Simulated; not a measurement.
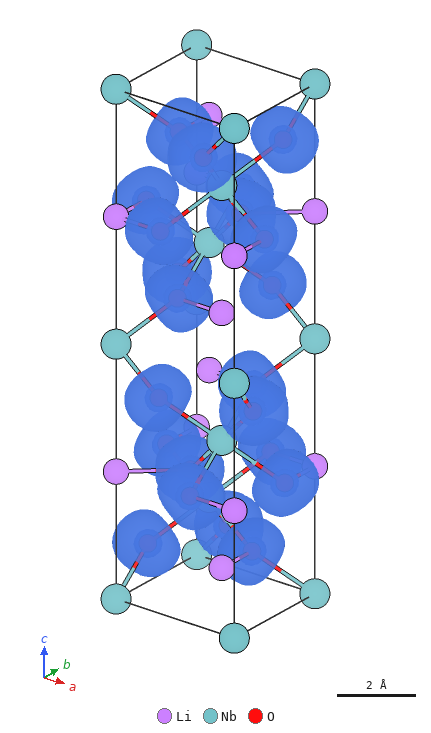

*LiNbO$_{3}$. Isosurface of the ELF at 0.7 (blue), seen slightly off an axis. Only the valence region is drawn (cores and ρ < 0.01 e/Å³ removed). Sticks mark near contacts.*

Space group R-3c; computed pressure about 5 GPa in this cell.

Method: DFT, PBE, plane-wave PAW, default files, scalar-relativistic, frozen cores.

In a PAW calculation such maps are meaningful between the atoms, not at the nuclei.

```yaml
crystal:
  lattice:
    - [5.17183, 0.00000, 0.00000]
    - [-2.58591, 4.47893, 0.00000]
    - [0.00000, 0.00000, 13.58811]
  atoms:
    - { symbol: Li, position: [0.00000, 0.00000, 0.25000] }
    - { symbol: Li, position: [0.66667, 0.33333, 0.58333] }
    - { symbol: Li, position: [0.33333, 0.66667, 0.91667] }
    - { symbol: Li, position: [0.66667, 0.33333, 0.08333] }
    - { symbol: Li, position: [0.33333, 0.66667, 0.41667] }
    - { symbol: Li, position: [0.00000, 0.00000, 0.75000] }
    - { symbol: Nb, position: [0.00000, 0.00000, 0.00000] }
    - { symbol: Nb, position: [0.66667, 0.33333, 0.33333] }
    - { symbol: Nb, position: [0.33333, 0.66667, 0.66667] }
    - { symbol: Nb, position: [0.33333, 0.66667, 0.16667] }
    - { symbol: Nb, position: [0.00000, 0.00000, 0.50000] }
    - { symbol: Nb, position: [0.66667, 0.33333, 0.83333] }
    - { symbol: O, position: [0.04130, 0.33333, 0.08333] }
    - { symbol: O, position: [0.70796, 0.66667, 0.41667] }
    - { symbol: O, position: [0.37463, 0.00000, 0.75000] }
    - { symbol: O, position: [0.66667, 0.70796, 0.08333] }
    - { symbol: O, position: [0.33333, 0.04130, 0.41667] }
    - { symbol: O, position: [0.00000, 0.37463, 0.75000] }
    - { symbol: O, position: [0.29204, 0.95870, 0.08333] }
    - { symbol: O, position: [0.95870, 0.29204, 0.41667] }
    - { symbol: O, position: [0.62537, 0.62537, 0.75000] }
    - { symbol: O, position: [0.00000, 0.62537, 0.25000] }
    - { symbol: O, position: [0.66667, 0.95870, 0.58333] }
    - { symbol: O, position: [0.33333, 0.29204, 0.91667] }
    - { symbol: O, position: [0.62537, 0.00000, 0.25000] }
    - { symbol: O, position: [0.29204, 0.33333, 0.58333] }
    - { symbol: O, position: [0.95870, 0.66667, 0.91667] }
    - { symbol: O, position: [0.37463, 0.37463, 0.25000] }
    - { symbol: O, position: [0.04130, 0.70796, 0.58333] }
    - { symbol: O, position: [0.70796, 0.04130, 0.91667] }
```

> Describe the localisation domains.

The ELF exceeds this value in 18 regions wrapped around O (the valence shell of each), counted in one cell of 30 atoms. Regions shared between cells count once. Profiles from the grid: Li–O (1.94 Å): the ELF peaks at about 0.85 in the valence shell of O, 0.7 Å from its nucleus, and falls to about 0.05 next to Li (a closed-shell, largely ionic contact). Nb–O (1.98 Å): the ELF peaks at about 0.80 in the valence shell of O, 0.6 Å from its nucleus, and drops to about 0.25 between the two atoms; no shared electron pair shows on this line.

> Does the calculation give a band gap?

It is gapped, with a Kohn–Sham gap of 2.6 eV on the k-point mesh (the band edges may lie off the mesh, which would make the gap smaller).

Run time: the run behind this (10 atoms in its input) needed 6.5 s (wall time) on 4 threads of Intel Xeon Platinum 8488C (Sapphire Rapids), with a peak memory of 0.64 GiB. Command: `dft run input.yaml --threads 4 --pin off --max-ram 8192MiB --backend cpu --events-out ev --progress --plain --runs-dir out`. The host was shared, and the program was a development build.
